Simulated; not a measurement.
# Ne in [Ne]: an all-electron calculation

Aim: the levels, the sizes of the orbitals and the parts of the energy of neutral neon.

Program: a radial shooting solver on a logarithmic mesh, Libxc functionals. Level of theory: non-relativistic Kohn-Sham, MS2 meta-GGA, spin-polarised, spherical densities, point nucleus. These are calculated values, not measurements, unless marked.

**Measured values to compare with.**

From NIST: ionisation energy of Ne 21.5645 eV.

The results are compared with them further down.

### 1 Starting point

```
element       : neon (Z = 10)
charge        : 0
electrons     : 10
configuration : [Ne]
```

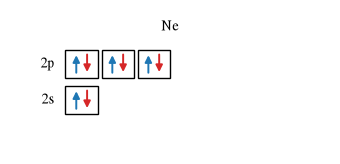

The shells outside the core, filled by Hund's rule for the drawing.

In the logs a row gives level, spin channel, occupation and eigenvalue; Etot, Ekin, Encl (electron-nucleus), Eh (Hartree) and Exc are energies, all in hartree; err is the last residual, it the number of iterations.

### 2 Self-consistent calculation

Input:

```text
Z 10
configuration [Ne]
relativity non-relativistic
functional ms2,regtpss
spin polarised
nucleus point
```

Output:

```text
1s      1   1.0000         -30.67254469
2s      1   1.0000          -1.41172036
2p      1   3.0000          -0.50103490
1s      2   1.0000         -30.67254469
2s      2   1.0000          -1.41172036
2p      2   3.0000          -0.50103490
Etot -128.96991108489735
Ekin 128.65373986589162
Encl -311.0851631461496
Eh 65.96271131051404
Exc -12.501199115153382
err 4.4134339283967565e-07
it 11
```

### 3 Radial structure

Sizes of the orbitals, from the radial functions (bohr):

| level | occupation | energy (eV) | <r> | outermost maximum (interpolated) | 90 % within | nodes |
| --- | --- | --- | --- | --- | --- | --- |
| 1s | 2 | -834.64 | 0.1579 | 0.103 | 0.282 | 0 |
| 2s | 2 | -38.415 | 0.8924 | 0.682 | 1.43 | 1 |
| 2p | 6 | -13.634 | 0.9772 | 0.629 | 1.72 | 0 |

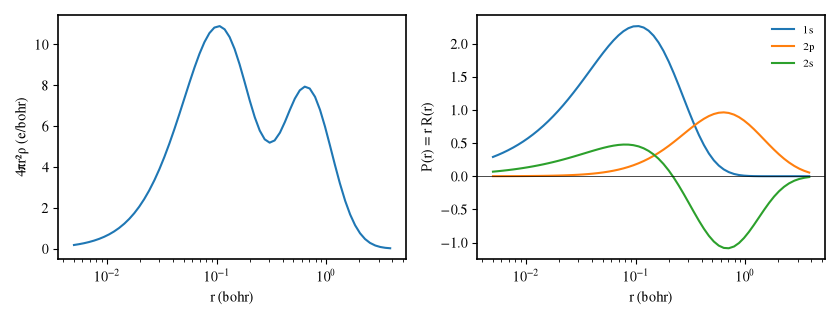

Left: shells in the radial density. Right: radial functions of the outer levels.

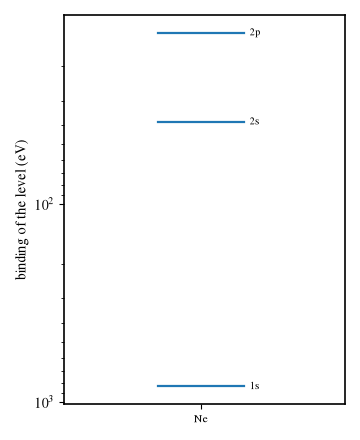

Level scheme on a logarithmic scale; filled levels blue, empty ones red.

Radial Coulomb (F) and exchange (G) integrals, eV:

| integral | shells | value |
| --- | --- | --- |
| F0 | 2p, 2p | 26.174 |
| F2 | 2p, 2p | 11.489 |
| F0 | 2p, 2s | 26.882 |
| G1 | 2p, 2s | 16.158 |
| F0 | 2p, 1s | 38.527 |
| G1 | 2p, 1s | 4.063 |
| F0 | 2s, 2s | 27.803 |
| F0 | 2s, 1s | 39.657 |
| G0 | 2s, 1s | 2.831 |
| F0 | 1s, 1s | 162.33 |

X-ray form factor f at sin θ/λ (1/Å): 0.05: 9.82, 0.15: 8.61, 0.25: 6.90, 0.4: 4.61, 0.6: 2.80, 1: 1.61, 1.5: 1.22.

### 4 Results

```
                        quantity                    value
                    total energy       -128.96991 hartree
exchange-correlation share of it                   9.69 %
                            −T/E                   0.9975
          highest occupied level           2p, -13.634 eV
    most extended occupied level  2p up, <r> = 0.977 bohr
 radius at density 0.001 e/bohr³                2.95 bohr
    maxima of the radial density                        2
         ionisation energy, NIST         21.565 (exp.) eV
```

**Reading.** 2 principal shells are occupied and 2 maxima appear in the radial density. −T/E = 0.9975, near the virial value of 1. The top level binds by 13.634 eV, 63 % of the NIST ionisation energy of 21.565 eV; the potential of a semilocal functional falls off too fast, so its top eigenvalue is too shallow. 

The run behind this took 0.09 s of wall time on one thread (processor not recorded).
